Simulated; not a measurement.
**Single-point calculation, with input and output: NiSi**

NiSi (4 atoms in the cell), computed with DFT, PBE, plane waves, PAW, no spin polarisation.

The structure derives from a Materials Project entry. Figures and captions count atoms from 1; the log counts them from 0 in places.

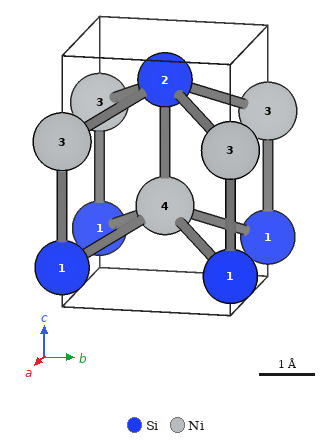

**Figure 1.** The input geometry (ball-and-stick view of the cell of the calculation, seen slightly off an axis; atoms are numbered from 1 in the order of the input). Near neighbours in the crystal (not all of them lie inside the picture): Si has 6 Ni at 2.35 to 2.40 Å; Ni has 6 Si at 2.35 to 2.40 Å.

**Input file**
```yaml
crystal:
  lattice:
    - [3.1521304689, 0.0, 0.0]
    - [0.0, 3.1522139757, 0.0]
    - [0.0, 0.0, 4.7209952796]
  atoms:
    - { symbol: Si, position: [0.0, 0.0, 0.156453479] }
    - { symbol: Si, position: [0.5, 0.5, 0.843546521] }
    - { symbol: Ni, position: [0.0, 0.0, 0.6579179458] }
    - { symbol: Ni, position: [0.5, 0.5, 0.3420820542] }
basis:
  ecutwfc: 420
kpoints:
  mp_grid: { grid: [6, 6, 4] }
  band_path:
    path:
      - [[0.0, 0.0, 0.0], [0.0, 0.50000662, 0.0], [0.49999338, 0.50000662, 0.0], [0.0, 0.0, 0.0], [0.0, 0.0, 0.5], [0.0, 0.50000662, 0.5], [0.49999338, 0.50000662, 0.5], [0.0, 0.0, 0.5]]
      - [[0.0, 0.50000662, 0.0], [0.0, 0.50000662, 0.5]]
      - [[0.49999338, 0.50000662, 0.0], [0.49999338, 0.50000662, 0.5]]
    npoints: 14
hamiltonian:
  xc: pbe
scf:
  occupations: { method: fermi_dirac, width: 0.15 }
  n_extra_bands: 10
output:
  forces: true
  stress: true
  eigenvalues: true
  populations: true
  dos: { projected: true, de: 0.02, nscf_kmesh: { grid: [9, 9, 6] } }
  bader: true
  write_density: true
  write_potential: true
  elf: true
  volumetric_format: npy
```

Command:
```bash
dft run input.yaml --threads 1 --pin off --max-ram 2560MiB --backend cpu --events-out ev --progress --plain --runs-dir out
```

**What the program printed**
```
Warning: 8 symmetry operations that the atoms keep within the bar at which the run's group was sought (crystal.symmetry.tolerance 1.0e-5, or twice it) were not taken beside the 8 unitary ones that the detection took (of a slab, those that keep its plane). If the more symmetric cell is meant, write the vectors of crystal.lattice to more decimals, or, with the positions in fractional coordinates, give it by lengths and angles (which lays the cell in the standard orientation, to which the deck's other Cartesian keys then refer), with the lengths that are meant to be equal typed equal, the angles likewise, and each angle that the symmetry fixes typed at its exact value (of a frozen-density pass: in the run whose state it reads). The detection then takes those 8 too, where the atoms keep them as a group. The lattice (crystal.lattice as typed, or as saved on a frozen-density pass laid at its state's geometry) misses each of them by more than the tolerance, the farthest off changing a squared length by the fraction 5.3e-5. The run does not impose them: its cell is that one, or, where this deck is also told that its lattice was moved onto its group, that cell laid onto the operations that were taken. If the cell is strained on purpose, what lies past the tolerance is rightly left out.
scf.n_extra_bands = 10 over 22 filled bands (N_el = 44.0): the run solves 32 bands
Engine: dft, x86_64-unknown-linux-gnu
Pseudopotentials: kind: paw
Pseudopotential: Si, paw, valence charge 4, recommended cutoff 420 eV (normal), Si.paw
Pseudopotential: Ni, paw, valence charge 18, recommended cutoff 420 eV (normal), Ni.paw
Functional definition: PBE
  parameter kappa = 0.804
  parameter beta = 0.06672455060314922
  exchange = pbe_x(kappa = kappa, mu = beta*pi^2/3)
  correlation = pbe_c(beta = beta)
Crystal: 4 atoms, lattice volume = 46.909 Å³
Basis set: ecut = 420 eV, 919 PW (Γ), exchange–correlation on 48×48×64 points (8 copies of the dense FFT grid, shifted against one another)
Bands: 32, of which v1, the nominal top of the filled ones, is band 22 counted from 1 (21 counted from 0)
Symmetry: 8 space group operations
Space group: Pmmn (ITA 59), of the structure as read, at distance tolerance 3.6e-5 Å
k-points: 48 of 144
Non-local potential: Si, projectors of the file, l = 0: 2, l = 1: 2, l = 2: 2
Non-local potential: Ni, projectors of the file, l = 0: 3, l = 1: 2, l = 2: 3, l = 3: 1
PAW form: soft (Blöchl's): semilocal exchange-correlation on the pseudo side does not see the compensation charge
PAW one-centre angular grid: Si, 110 points (default); XC on 64 Gauss nodes
PAW one-centre angular grid: Ni, 590 points (default); XC on 64 Gauss nodes
Initial density: superposition of atomic densities (neutral atoms: chi_scale 0, normalization atom), corrected by the library's trained network
Initial wavefunctions: pseudopotential atomic-orbital guess
Functional: x = pbe(κ = 0.804, μ = 0.2195149727645171), c = pbe(β = 0.06672455060314922)
SCF iter   1: F=—  HF=-12952.929902 eV  |F-HF|=—  |Δ(HF+E_count)|=         —  Δρ=4.97e-3  dr2=3.35e-3  ethr=1.77e-3  ⟨swp⟩=5.8  Hψ=6610  notcnv=0  defer=14
preconditioner: auto → Kerker (q_TF=auto, 2.699 Å⁻¹)  [metal: Δε(μ)=0.109 eV  Ē_g=10.431 eV  σ=0.150 eV  W_gap=0.17  n_scr=16 (ndim 8)  ℏωp=28.7 eV  f_vac=0.000  D(μ)=1.00/eV (n_scr^D=2)]
SCF iter   2: F=—  HF=-12952.928875 eV  |F-HF|=—  |Δ(HF+E_count)|=   1.03e-3  Δρ=2.62e-3  dr2=1.39e-3  ethr=7.61e-6  ⟨swp⟩=2.0  Hψ=2520  notcnv=0  defer=14
SCF iter   3: F=—  HF=-12952.928588 eV  |F-HF|=—  |Δ(HF+E_count)|=   2.87e-4  Δρ=8.17e-4  dr2=1.76e-4  ethr=3.16e-6  ⟨swp⟩=2.5  Hψ=2160  notcnv=0  defer=14
SCF iter   4: F=—  HF=-12952.928554 eV  |F-HF|=—  |Δ(HF+E_count)|=   3.34e-5  Δρ=2.23e-4  dr2=1.99e-5  ethr=4.00e-7  ⟨swp⟩=2.6  Hψ=2359  notcnv=0  defer=14
SCF iter   5: F=—  HF=-12952.928560 eV  |F-HF|=—  |Δ(HF+E_count)|=   5.47e-6  Δρ=8.16e-5  dr2=2.33e-6  ethr=4.53e-8  ⟨swp⟩=2.7  Hψ=2222  notcnv=0  defer=14
SCF iter   6: F=—  HF=-12952.928560 eV  |F-HF|=—  |Δ(HF+E_count)|=   2.35e-7  Δρ=1.71e-5  dr2=1.38e-7  ethr=5.30e-9  ⟨swp⟩=1.0  Hψ=1430  notcnv=0  defer=14
SCF iter   7: F=-12952.928560 eV  HF=-12952.928560 eV  |F-HF|=5.06e-9  |Δ(HF+E_count)|=   2.14e-8  Δρ=4.60e-6  dr2=6.65e-9  ethr=2.27e-10  ⟨swp⟩=10.8  Hψ=9606  notcnv=0
SCF 1 converged in 7 iterations: F = -12952.928560 eV  dr2 = 6.65e-9
  greatest PAW one-centre occupation: 1.001 electrons in one spin orbital (limit 2), on the Ni atom at site 3 (counted from 0), in its partial waves of l = 1
NSCF: frozen V_eff on 129 k-points
NSCF: frozen V_eff on 100 k-points
SCF converged after 7 iterations
Free energy (F): -12952.928560 eV
Harris-Foulkes:  -12952.928560 eV  (|F-HF|=5.06e-9)
Internal energy: -12952.851817 eV  (E = F + TS)
E sigma→0 (E₀):  -12952.890188 eV
Entropy (-TS):   -0.076743 eV (-19.186 meV/atom)
Fermi energy:    15.470581 eV
--- Per-component energies (eV) ---
  E_band       = -618.370686
  E_kinetic    = 656.237157
  E_local      = -8952.416871  (includes V_loc(G=0)·N_el)
  E_nonlocal   = 1321.414354
  E_hartree    = 3867.460106
  E_xc         = -284.562355
  E_vxc        = -318.471848  (∫ρ·V_xc dr)
  E_paw        = -4287.098607  (= ΣΔE_a)
  E_vpaw       = -1060.060099  (= ΣTr[D̂ρ^β])
  E_aug_tail   = 0.000995  (compensation charges beyond the density's cutoff)
  E_ewald      = -5273.886595
  E_smearing   = -0.076743  (= −TS)
  E_closure    = 0.000000  (closes the sum)
  Σ components = -12952.928560   (vs F -12952.928560, Δ=0.00e0)
--- Forces (eV/Å), atoms counted from 1 ---
  atom   1  Si     0.00000000     0.00000000     0.00001375
  atom   2  Si     0.00000000     0.00000000    -0.00001375
  atom   3  Ni     0.00000000     0.00000000    -0.00003273
  atom   4  Ni     0.00000000     0.00000000     0.00003273
  max |Σ_I F_I| component: 0.00e0 eV/Å
--- Stress (GPa, compression-positive) ---
        0.000026       0.000000       0.000000
        0.000000      -0.000653       0.000000
        0.000000       0.000000      -0.000340
  P = ⅓ Tr σ = -0.0003 GPa (-0.003 kbar)
--- Band table (eV; the first three rows and the last of 48) ---
  k-point 0: bands = ["-88.3702", "-88.3622", "-48.8868", "-48.8618", "-48.7348", "-48.7348", "-48.7054", "-48.7053", "1.7806", "7.5136", "9.1310", "11.4838", "12.3404", "12.3406", "12.7525", "12.8890", "12.9936", "13.1607", "13.1608", "13.5988", "13.6400", "15.3578", "15.3584", "19.1073", "19.9980", "21.5265", "21.5270", "23.3868", "24.5726", "24.5732", "25.1669", "25.6383"]
  k-point 1: bands = ["-88.3702", "-88.3622", "-48.8867", "-48.8621", "-48.7348", "-48.7348", "-48.7054", "-48.7054", "2.0932", "6.0831", "9.9148", "11.5886", "12.3098", "12.3100", "12.7746", "12.8660", "12.9410", "12.9411", "12.9774", "13.5745", "14.9784", "16.1105", "16.1110", "18.8515", "19.9667", "20.1012", "20.1017", "21.7938", "25.0227", "25.9192", "26.0796", "26.0801"]
  k-point 2: bands = ["-88.3702", "-88.3622", "-48.8866", "-48.8624", "-48.7348", "-48.7347", "-48.7054", "-48.7054", "2.5547", "4.9844", "10.2742", "11.7194", "12.2695", "12.2697", "12.7123", "12.7932", "12.7933", "12.7982", "12.9103", "13.5487", "17.3584", "17.3588", "17.7096", "18.4719", "18.4726", "18.6137", "19.1663", "19.9356", "24.6468", "24.8710", "27.9963", "27.9967"]
  k-point 47: bands = ["-88.3655", "-88.3655", "-48.8734", "-48.8734", "-48.7457", "-48.7457", "-48.7076", "-48.7076", "8.2476", "8.2476", "8.9455", "8.9455", "10.6973", "10.6973", "12.0027", "12.0027", "12.8550", "12.8550", "13.7712", "13.7712", "13.8347", "13.8347", "15.2102", "15.2102", "16.4850", "16.4850", "23.7015", "23.7015", "24.6616", "24.6616", "26.0170", "26.0170"]
--- Löwdin populations: 4 sites ---
  site symbol       q [e]
     0     Si      4.2392
     1     Si      4.2392
     2     Ni     17.5069
     3     Ni     17.5069
  spilling = 0.011541 (of n_electrons = 44.000000)
--- Bader charges: 4 sites ---
  site symbol  charge [e]  shift [e]
     0     Si      0.3651     0.0077
     1     Si      0.3651     0.0077
     2     Ni     -0.3651     0.0077
     3     Ni     -0.3651     0.0077
  estimated error of the sums over rays = 5.1e-4 e
```

**File bader_charges.tsv**
```
# site	symbol	x_ang	y_ang	z_ang	partial_charge_e	electrons	volume_ang3	relative_density_drop	shared_charge_e	partial_wave_shift_e
# quadrature_error_electrons = 5.1e-4
0	Si	0.0000	0.0000	0.7386	0.36509	13.63491	11.64	-	0.36509	0.00770
1	Si	1.5761	1.5761	3.9824	0.36512	13.63488	11.64	-	0.36512	0.00770
2	Ni	0.0000	0.0000	3.1060	-0.36511	28.36511	11.81	-	-0.36511	0.00770
3	Ni	1.5761	1.5761	1.6150	-0.36510	28.36510	11.81	-	-0.36510	0.00770
```

**Results in brief**

- outcome: converged
- space group (tolerance 0.01 Å): P4/nmm (129)
- electrons treated: 44
- free energy: −12952.9286 eV
- Fermi energy: 15.471 eV
- gap on the k-point mesh: none (metallic)
- pressure: 0.00 GPa
- largest force (length of the vector): under 0.001 eV/Å
- hardware: 1 thread of Intel Xeon @ 2.70GHz, 189 GiB of memory available, shared host
- wall time: 81 s
- peak memory: 0.41 GiB

**Remarks**

These settings are looser than, or depart from, a standard set-up, so the numbers are not reference values for this system. Results for this metal are sensitive to the k-point mesh. The program warns: near-symmetries of the structure were not used. The run has no spin polarisation, so a magnetic state may lie lower.
